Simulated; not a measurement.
## Single-point calculation of H3S2O (charge +1)

System: H3S2O, charge +1.
Method: RKS PBE-D4/def2-TZVPP.

The geometry comes from this level: PBE0-D4/def2-TZVP.

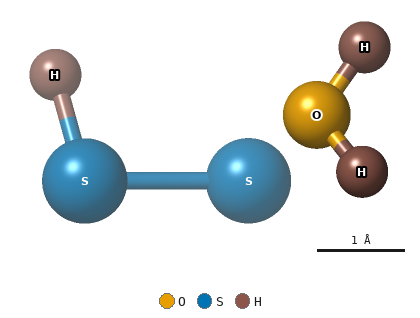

The structure (ball-and-stick view, seen at a tilt). Bond lengths as drawn: H–O 0.97 Å, H–S 1.36 Å and S–S 1.92 Å.

## Input
```yaml
crystal:
  periodic: [false, false, false]
  atoms:
    - {symbol: O, position_ang: [-0.963514, 0.365766, -0.574146]}
    - {symbol: S, position_ang: [-0.010321, -0.923390, 0.596792]}
    - {symbol: S, position_ang: [1.846782, -0.641977, 0.199294]}
    - {symbol: H, position_ang: [-1.487144, -0.083374, -1.258885]}
    - {symbol: H, position_ang: [-1.541048, 0.966408, -0.073776]}
    - {symbol: H, position_ang: [2.155244, 0.316566, 1.110722]}
basis:
  gaussian: {orbitals: def2-TZVPP}
total_charge: 1
hamiltonian: {xc: pbe, dispersion: d4}
```

Run as:
```bash
dft run in.yaml --threads 2 --pin off --events-out ev --progress --plain --max-ram 4352MiB
```

## Log
```
Functional definition: PBE
  name "PBE"
  cite "Perdew, Burke & Ernzerhof, Phys. Rev. Lett. 77, 3865 (1996) doi:10.1103/PhysRevLett.77.3865"
  parent pbe
  parameter kappa = 0.804
  parameter beta = 0.06672455060314922
  exchange = pbe_x(kappa = kappa, mu = beta*pi^2/3)
  correlation = pbe_c(beta = beta)
896 factors; their error is unknown
mean field evaluation 1: about -23735.1208 eV, gradient 9.0e1 eV
mean field evaluation 2: about -23625.2986 eV, gradient 2.0e2 eV
mean field evaluation 4: about -23746.2215 eV, gradient 3.1e1 eV
mean field evaluation 8: about -23748.6533 eV, gradient 2.8e-1 eV
mean field evaluation 16: about -23748.6432 eV, gradient 5.9e-4 eV
mean field -23748.64318833 eV, -872.7465397625 hartree, gradient 3.7e-5 eV, S^2 0.000000; 0 other end points of the search recorded, 0 dependent functions left out
reference -23748.64321958 eV, -872.7465409109 hartree; 21, 21 occupied and 136, 136 virtual orbitals, 896 factors
Total energy: -23748.73867072 eV, -872.7500486756 hartree
```

## Results in brief

```json
{"quantity": "outcome", "value": "converged"}
{"quantity": "total energy", "value": "−23748.7387 eV"}
{"quantity": "mean-field energy", "value": "−23748.6432 eV"}
{"quantity": "dispersion energy", "value": "−0.0955 eV"}
{"quantity": "SCF solution under orbital rotations", "value": "stable"}
{"quantity": "hardware", "value": "2 threads of Arm Neoverse V2, 23 GiB of memory available, shared host"}
{"quantity": "wall time", "value": "1.2 s (CPU time 2.3 s)"}
{"quantity": "peak memory", "value": "0.16 GiB"}
```
